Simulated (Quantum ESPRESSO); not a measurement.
# BAs (F-43m): phonons against volume

Which modes of BAs drive its thermal expansion?

What experiment has found for this phase:
- volume expansion coefficient 11.55 1e-6/K near room temperature (given in “Basic Physical Properties of Cubic Boron Arsenide (three times its linear coefficient)”, 2019, arxiv:1911.11281)
- volume expansion coefficient 10.8 1e-6/K near room temperature (given in “Thermal expansion coefficients of high thermal conducting BAs and BP materials (three times its linear coefficient)”, 2019, arxiv:1906.04101)

Main program and level: Quantum ESPRESSO 7.5; DFT LDA, scalar-relativistic, plane waves, GBRV ultrasoft pseudopotentials.

### Step 1. Starting point

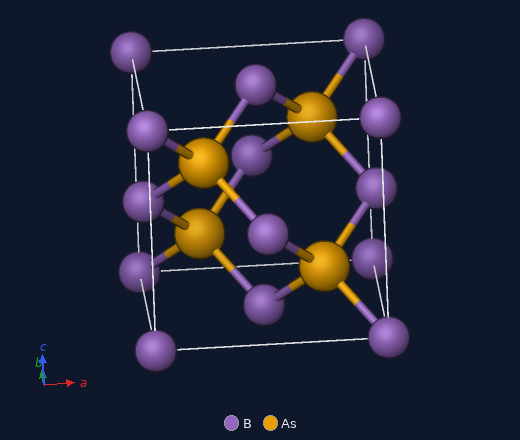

The cell as given, slightly off an axis (boron purple, arsenic orange). This picture shows the conventional cell, with its axes. Bonds to atoms that aren't drawn are left out. Some periodic images of atoms are drawn too.

### Step 2. A first coarse run

A cheap single point shows whether the cell is a metal or an insulator and how far it is from rest; that sets the k-mesh and the occupations of what follows.

The input, probe.in:

```
&CONTROL
  calculation = 'scf'
  prefix      = 'x'
  outdir      = './tmp'
  pseudo_dir  = './pseudo'
  tprnfor     = .true.
  tstress     = .true.
  verbosity   = 'high'
/
&SYSTEM
  ibrav       = 0
  nat         = 2
  ntyp        = 2
  ecutwfc     = 40.0
  ecutrho     = 240.0
  occupations = 'smearing'
  smearing    = 'gaussian'
  degauss     = 0.01
/
&ELECTRONS
  conv_thr         = 1.0d-07
  mixing_beta      = 0.7
  electron_maxstep = 100
/
ATOMIC_SPECIES
 B      10.8100  B.upf
 As     74.9216  As.upf
CELL_PARAMETERS angstrom
     0.000000000    2.388500000    2.388500000
     2.388500000    0.000000000    2.388500000
     2.388500000    2.388500000    0.000000000
ATOMIC_POSITIONS crystal
 B      0.000000000   0.000000000   0.000000000
 As     0.250000000   0.250000000   0.250000000
K_POINTS automatic
 6 6 6 0 0 0
```

Started as:

```console
OMP_NUM_THREADS=1 mpirun -n 8 pw.x -nk 8 -in probe.in > probe.out
```

What it wrote:

```text
Program PWSCF v.7.5

     This program is part of the open-source Quantum ESPRESSO suite
     for quantum simulation of materials; please cite
         "P. Giannozzi et al., J. Phys.:Condens. Matter 21 395502 (2009);
         "P. Giannozzi et al., J. Phys.:Condens. Matter 29 465901 (2017);
         "P. Giannozzi et al., J. Chem. Phys. 152 154105 (2020);
     in publications or presentations arising from this work. More details at

     Message from routine setup:
     using ibrav=0 with symmetry is DISCOURAGED, use correct ibrav instead

     G-vector sticks info
     --------------------
     sticks:   dense  smooth     PW     G-vecs:    dense   smooth      PW
     Sum         673     439    151                11575     6231    1139

     Using Slab Decomposition

     bravais-lattice index     =            0
     lattice parameter (alat)  =       6.3832  a.u.
     unit-cell volume          =     183.9087 (a.u.)^3
     number of atoms/cell      =            2
     number of atomic types    =            2
     number of electrons       =         8.00
     number of Kohn-Sham states=            8
     kinetic-energy cutoff     =      40.0000  Ry
     charge density cutoff     =     240.0000  Ry
     scf convergence threshold =      1.0E-07
     mixing beta               =       0.7000
     number of iterations used =            8  plain     mixing
     Exchange-correlation= SLA  PZ   NOGX NOGC
                           (   1   1   0   0   0   0   0)

     celldm(1)=   6.383210  celldm(2)=   0.000000  celldm(3)=   0.000000
     celldm(4)=   0.000000  celldm(5)=   0.000000  celldm(6)=   0.000000

     crystal axes: (cart. coord. in units of alat)
               a(1) = (   0.000000   0.707107   0.707107 )
               a(2) = (   0.707107   0.000000   0.707107 )
               a(3) = (   0.707107   0.707107   0.000000 )

     reciprocal axes: (cart. coord. in units 2 pi/alat)
               b(1) = ( -0.707107  0.707107  0.707107 )
               b(2) = (  0.707107 -0.707107  0.707107 )
               b(3) = (  0.707107  0.707107 -0.707107 )

     PseudoPot. # 1 for B  read from file:
     ./pseudo/B.upf
     Pseudo is Ultrasoft + core correction, Zval =  3.0
     Using radial grid of  781 points,  4 beta functions with:
                l(1) =   0
                l(2) =   0
                l(3) =   1
                l(4) =   1
     Q(r) pseudized with  8 coefficients,  rinner =    1.100   1.100   1.100

     PseudoPot. # 2 for As read from file:
     ./pseudo/As.upf
     Pseudo is Ultrasoft + core correction, Zval =  5.0
     Using radial grid of  875 points,  6 beta functions with:
                l(1) =   0
                l(2) =   0
                l(3) =   1
                l(4) =   1
                l(5) =   2
                l(6) =   2
     Q(r) pseudized with  8 coefficients,  rinner =    1.300   1.300   1.300
                                                       1.300   1.300

     atomic species   valence    mass     pseudopotential
     B                 3.00    10.81000     B ( 1.00)
     As                5.00    74.92160     As( 1.00)

     24 Sym. Ops. (no inversion) found

                                    s                        frac. trans.

      isym =  1     identity

 cryst.   s( 1) = (     1          0          0      )
                  (     0          1          0      )
                  (     0          0          1      )

 cart.    s( 1) = (  1.0000000 -0.0000000  0.0000000 )
                  ( -0.0000000  1.0000000  0.0000000 )
                  ( -0.0000000  0.0000000  1.0000000 )

      isym =  2     180 deg rotation - cart. axis [0,0,1]

 cryst.   s( 2) = (     0          1         -1      )
                  (     1          0         -1      )
                  (     0          0         -1      )

 cart.    s( 2) = ( -1.0000000  0.0000000  0.0000000 )
                  (  0.0000000 -1.0000000  0.0000000 )
                  (  0.0000000 -0.0000000  1.0000000 )

      isym =  3     180 deg rotation - cart. axis [0,1,0]

 cryst.   s( 3) = (     0         -1          1      )
                  (     0         -1          0      )
                  (     1         -1          0      )

 cart.    s( 3) = ( -1.0000000 -0.0000000 -0.0000000 )
                  (  0.0000000  1.0000000 -0.0000000 )
                  (  0.0000000  0.0000000 -1.0000000 )

      isym =  4     180 deg rotation - cart. axis [1,0,0]

 cryst.   s( 4) = (    -1          0          0      )
                  (    -1          0          1      )
                  (    -1          1          0      )

 cart.    s( 4) = (  1.0000000  0.0000000 -0.0000000 )
                  ( -0.0000000 -1.0000000 -0.0000000 )
                  ( -0.0000000 -0.0000000 -1.0000000 )

      isym =  5     120 deg rotation - cart. axis [-1,-1,-1]

 cryst.   s( 5) = (     0          0          1      )
[...]
cart.    s( 5) = (  0.0000000  1.0000000 -0.0000000 )
[...]
isym =  6     120 deg rotation - cart. axis [-1,1,1]

 cryst.   s( 6) = (     1         -1          0      )
[...]
cart.    s( 6) = ( -0.0000000 -1.0000000 -0.0000000 )
[...]
isym =  7     120 deg rotation - cart. axis [1,1,-1]

 cryst.   s( 7) = (    -1          1          0      )
[...]
cart.    s( 7) = ( -0.0000000  1.0000000  0.0000000 )
[...]
isym =  8     120 deg rotation - cart. axis [1,-1,1]

 cryst.   s( 8) = (     0          0         -1      )
[...]
cart.    s( 8) = (  0.0000000 -1.0000000  0.0000000 )
[...]
isym =  9     120 deg rotation - cart. axis [1,1,1]

 cryst.   s( 9) = (     0          1          0      )
[...]
cart.    s( 9) = ( -0.0000000  0.0000000  1.0000000 )
[...]
isym = 10     120 deg rotation - cart. axis [-1,1,-1]

 cryst.   s(10) = (    -1          0          1      )
[...]
cart.    s(10) = (  0.0000000 -0.0000000  1.0000000 )
[...]
isym = 11     120 deg rotation - cart. axis [1,-1,-1]

 cryst.   s(11) = (     1          0         -1      )
[...]
cart.    s(11) = (  0.0000000  0.0000000 -1.0000000 )
[...]
isym = 12     120 deg rotation - cart. axis [-1,-1,1]

 cryst.   s(12) = (     0         -1          0      )
[...]
cart.    s(12) = ( -0.0000000 -0.0000000 -1.0000000 )
[...]
isym = 13     inv. 180 deg rotation - cart. axis [1,1,0]

[...]
occupation numbers
     1.0000   1.0000   1.0000   1.0000   0.0000   0.0000   0.0000   0.0000

          k = 0.1179 0.1179-0.1179 (   791 PWs)   bands (ev):

    -6.5724   5.4212   7.6945   7.6945  11.6594  12.5258  12.5258  15.0525

     occupation numbers
     1.0000   1.0000   1.0000   1.0000   0.0000   0.0000   0.0000   0.0000

          k = 0.2357 0.2357-0.2357 (   769 PWs)   bands (ev):

    -5.3137   1.6470   6.8658   6.8658  11.2337  13.1855  13.1855  17.0193

     occupation numbers
     1.0000   1.0000   1.0000   1.0000   0.0000   0.0000   0.0000   0.0000

          k =-0.3536-0.3536 0.3536 (   778 PWs)   bands (ev):

    -4.1745  -0.3859   6.5630   6.5630  11.0660  13.1331  13.1331  17.1794

     occupation numbers
     1.0000   1.0000   1.0000   1.0000   0.0000   0.0000   0.0000   0.0000

          k = 0.2357 0.0000-0.0000 (   793 PWs)   bands (ev):

    -6.4205   6.1084   6.6630   6.6630  10.5796  13.9982  13.9982  14.0366

     occupation numbers
     1.0000   1.0000   1.0000   1.0000   0.0000   0.0000   0.0000   0.0000

          k = 0.3536 0.1179-0.1179 (   795 PWs)   bands (ev):

    -5.4151   2.9176   5.7498   5.8624  11.0644  13.6731  14.7914  15.0904

     occupation numbers
     1.0000   1.0000   1.0000   1.0000   0.0000   0.0000   0.0000   0.0000

          k =-0.2357-0.4714 0.4714 (   792 PWs)   bands (ev):

    -4.0083   0.2004   4.7249   5.7912  11.3735  13.9157  14.7317  16.6228

     occupation numbers
     1.0000   1.0000   1.0000   1.0000   0.0000   0.0000   0.0000   0.0000

          k =-0.1179-0.3536 0.3536 (   792 PWs)   bands (ev):

    -4.4444   0.9249   4.3293   6.4488  11.8768  13.9991  14.0528  16.9777

     occupation numbers
     1.0000   1.0000   1.0000   1.0000   0.0000   0.0000   0.0000   0.0000

          k = 0.0000-0.2357 0.2357 (   791 PWs)   bands (ev):

[...]
occupation numbers
[...]
k = 0.4714 0.0000-0.0000 (   797 PWs)   bands (ev):

[...]
occupation numbers
[...]
k =-0.1179-0.5893 0.5893 (   779 PWs)   bands (ev):

[...]
occupation numbers
[...]
k =-0.0000-0.4714 0.4714 (   792 PWs)   bands (ev):

[...]
occupation numbers
[...]
k =-0.7071 0.0000 0.0000 (   790 PWs)   bands (ev):

    -2.9015  -0.0530   4.3026   4.3026   9.6985   9.7870  19.6653  19.6653

     occupation numbers
     1.0000   1.0000   1.0000   1.0000   0.0000   0.0000   0.0000   0.0000

          k =-0.2357-0.4714 0.7071 (   781 PWs)   bands (ev):

    -4.2442   1.6676   3.4958   5.1562  12.1151  13.5342  14.2295  17.3924

     occupation numbers
     1.0000   1.0000   1.0000   1.0000   0.0000   0.0000   0.0000   0.0000

          k =-0.1179-0.3536 0.5893 (   780 PWs)   bands (ev):

    -3.2393   0.3989   2.9562   4.5029  12.6588  13.6015  15.8078  17.2480

     occupation numbers
     1.0000   1.0000   1.0000   1.0000   0.0000   0.0000   0.0000   0.0000

          k =-0.7071 0.2357 0.0000 (   772 PWs)   bands (ev):

    -2.7819   0.2835   3.2112   3.3981  12.1344  12.2865  17.0330  17.2041

     occupation numbers
     1.0000   1.0000   1.0000   1.0000   0.0000   0.0000   0.0000   0.0000

     the Fermi energy is     8.9632 ev

!    total energy              =     -46.19060100 Ry
     estimated scf accuracy    <       0.00000002 Ry
     smearing contrib. (-TS)   =      -0.00000000 Ry
     internal energy E=F+TS    =     -46.19060100 Ry

     The total energy is F=E-TS. E is the sum of the following terms:
     one-electron contribution =       6.63207277 Ry
     hartree contribution      =       1.24949174 Ry
     xc contribution           =     -34.13874682 Ry
     ewald contribution        =     -19.93341868 Ry

     convergence has been achieved in   6 iterations

     Forces acting on atoms (cartesian axes, Ry/au):

     atom    1 type  1   force =    -0.00000000   -0.00000000    0.00000000
     atom    2 type  2   force =     0.00000000    0.00000000   -0.00000000
     The non-local contrib.  to forces
     atom    1 type  1   force =     0.00000000    0.00000000    0.00000000
     atom    2 type  2   force =     0.00000000    0.00000000   -0.00000000
     The ionic contribution  to forces
     atom    1 type  1   force =    -0.00000000    0.00000000    0.00000000
     atom    2 type  2   force =    -0.00000000    0.00000000   -0.00000000
     The local contribution  to forces
     atom    1 type  1   force =     0.00000000    0.00000000    0.00000000
     atom    2 type  2   force =     0.00000000    0.00000000    0.00000000
     The core correction contribution to forces
     atom    1 type  1   force =     0.00000000    0.00000000   -0.00000000
     atom    2 type  2   force =     0.00000000    0.00000000    0.00000000
     The Hubbard contrib.    to forces
     atom    1 type  1   force =     0.00000000    0.00000000    0.00000000
     atom    2 type  2   force =     0.00000000    0.00000000    0.00000000
     The SCF correction term to forces
     atom    1 type  1   force =     0.00000000   -0.00000000    0.00000000
     atom    2 type  2   force =     0.00000000   -0.00000000   -0.00000000

     Total force =     0.000000     Total SCF correction =     0.000000

     Computing stress (Cartesian axis) and pressure

          total   stress  (Ry/bohr**3)                   (kbar)     P=      -25.50
  -0.00017333   0.00000000   0.00000000          -25.50        0.00        0.00
   0.00000000  -0.00017333   0.00000000            0.00      -25.50        0.00
   0.00000000   0.00000000  -0.00017333            0.00        0.00      -25.50

     kinetic stress (kbar)   4353.52     -0.00      0.00
                               -0.00   4353.52     -0.00
                                0.00     -0.00   4353.52

     local   stress (kbar)   6863.83     -0.00     -0.00
                               -0.00   6863.83     -0.00
                               -0.00     -0.00   6863.83

     nonloc. stress (kbar)  -4213.38      0.00      0.00
                                0.00  -4213.38     -0.00
                                0.00     -0.00  -4213.38

     hartree stress (kbar)    333.15      0.00      0.00
                                0.00    333.15      0.00
                                0.00      0.00    333.15

     exc-cor stress (kbar)  20853.95      0.00      0.00
                                0.00  20853.95      0.00
                                0.00      0.00  20853.95

     corecor stress (kbar) -22901.77      0.00      0.00
                                0.00 -22901.77      0.00
                                0.00      0.00 -22901.77

     ewald   stress (kbar)  -5314.79      0.00      0.00
                                0.00  -5314.79      0.00
                                0.00      0.00  -5314.79

     hubbard stress (kbar)      0.00      0.00      0.00
                                0.00      0.00      0.00
                                0.00      0.00      0.00

     DFT-D   stress (kbar)      0.00      0.00      0.00
[...]
XDM     stress (kbar)      0.00      0.00      0.00
[...]
dft-nl  stress (kbar)      0.00      0.00      0.00
                                0.00      0.00      0.00
                                0.00      0.00      0.00

     TS-vdW  stress (kbar)      0.00      0.00      0.00
                                0.00      0.00      0.00
                                0.00      0.00      0.00

     MDB     stress (kbar)      0.00      0.00      0.00
                                0.00      0.00      0.00
                                0.00      0.00      0.00

     3D-RISM stress (kbar)      0.00      0.00      0.00
                                0.00      0.00      0.00
                                0.00      0.00      0.00

     Writing all to output data dir ./tmp/x.save/ :
     XML data file, charge density, pseudopotentials, collected wavefunctions

   JOB DONE.
```

It took 1.2 s on 8 MPI ranks of Arm Neoverse V1, shared host.

A gap read on the k-mesh alone can miss the band edges.

Numbers from this step:

| Property | Result |
| --- | --- |
| volume per atom | 13.63 Å³ |
| pressure | -2.55 GPa |
| gap on the k-mesh | 1.222 eV |

The start is under -2.5 GPa at this level and looks like an insulator or semiconductor on this mesh.

[end of part 1 of 8]

[Logs are printed without paths, hosts, clocks, repeated set-up lines and the standing remarks that a program may print on its own settings, such as how far it seeks lower states.]

[Hosts, paths, dates, database ids (printed as entryN), source tags and the programs' standing remarks are cut or masked in the printed files.]

[A step with changed settings may run another functional than the one named; its input shows which.]

[Of the runs on displaced cells, only some may be shown.]
